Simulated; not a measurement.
**Single-point calculation, with input and output: AlH$_{3}$SeO$_{2}$**

The run: single-point calculation of AlH$_{3}$SeO$_{2}$. Method and program: RKS wB97X-V/def2-TZVPP.

The geometry comes from this level: PBE0-D4/def2-TZVP.

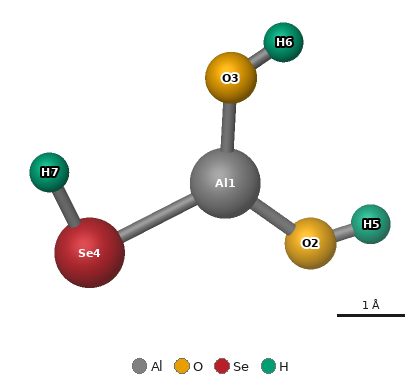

**Figure 1.** The input geometry (ball-and-stick view, seen at a tilt; atoms are numbered from 1 in the order of the input). Sticks mark near contacts. Bond lengths as drawn: Al–O 1.69 Å, Al–Se 2.30 Å, H–O 0.95 Å and H–Se 1.47 Å.

### Input file
```yaml
crystal:
  periodic: [false, false, false]
  atoms:
    - {symbol: Al, position_ang: [-0.181906, 0.542584, 0.206972]}
    - {symbol: O, position_ang: [-0.141891, 1.381720, -1.256701]}
    - {symbol: O, position_ang: [-1.336955, -0.605266, 0.657880]}
    - {symbol: Se, position_ang: [1.499791, 1.026913, 1.698718]}
    - {symbol: H, position_ang: [-0.763979, 1.294117, -1.975239]}
    - {symbol: H, position_ang: [-2.079038, -0.885020, 0.126038]}
    - {symbol: H, position_ang: [0.933929, 0.058932, 2.648946]}
basis:
  gaussian: {orbitals: def2-TZVPP}
hamiltonian: {xc: {name: wB97X-V}}
```

Hardware: 4 threads of Arm Neoverse V2, 23 GiB of memory available, shared host.

Run as:
```bash
dft run in.yaml --threads 4 --pin off --events-out ev --progress --plain --max-ram 9574MiB
```

### Log
```
Functional definition: wB97X-V
  name "wB97X-V"
  cite "Mardirossian & Head-Gordon, Phys. Chem. Chem. Phys. 16, 9904 (2014) doi:10.1039/C3CP54374A"
  cite "Becke, J. Chem. Phys. 107, 8554 (1997) doi:10.1063/1.475007"
  cite "Vydrov & Van Voorhis, J. Chem. Phys. 133, 244103 (2010) doi:10.1063/1.3521275"
  parameter omega = 0.3/bohr
  parameter cx = 0.167
  parameter cx1 = 0.603
  parameter cx2 = 1.194
  parameter css0 = 0.556
  parameter css1 = -0.257
  parameter cos0 = 1.219
  parameter cos1 = -1.850
  parameter b = 6.0
  parameter c = 0.01
  exchange = spin_sum(e_x_unif_sr(omega)*poly(b97_u_x, 1 - cx, cx1, cx2)) + cx*exact_x_sr(omega) + exact_x_lr(omega)
  correlation = spin_sum(e_c_pw_same_spin*poly(b97_u_same, css0, css1))
      + integral(e_c_pw_opposite_spin*poly(b97_u_opposite, cos0, cos1)) + vv10(b, c)
1176 factors; their error is unknown
240 factors; integrals over basis functions are off by at most 9.4e-6 eV
mean field evaluation 1: about -76079.1911 eV, gradient 7.0e1 eV
mean field evaluation 2: about -76076.9852 eV, gradient 8.1e1 eV
mean field evaluation 4: about -76087.2736 eV, gradient 8.0e-1 eV
mean field evaluation 8: about -76087.2769 eV, gradient 3.1e-2 eV
mean field evaluation 16: about -76087.5558 eV, gradient 6.0e-5 eV
mean field -76087.55578490 eV, -2796.1661010973 hartree, gradient 6.1e-5 eV, S^2 0.000000; 0 other end points of the search recorded, 0 dependent functions left out
reference -76087.55578298 eV, -2796.1661010267 hartree; 33, 33 occupied and 161, 161 virtual orbitals, 1176 factors
Total energy: -76087.55578298 eV, -2796.1661010267 hartree
```

### Results in brief

| quantity | value |
| --- | --- |
| outcome | converged |
| total energy | −76087.5558 eV |
| SCF solution under orbital rotations | stable |
| wall time | 4.4 s (CPU time 16 s) |
| peak memory | 0.49 GiB |
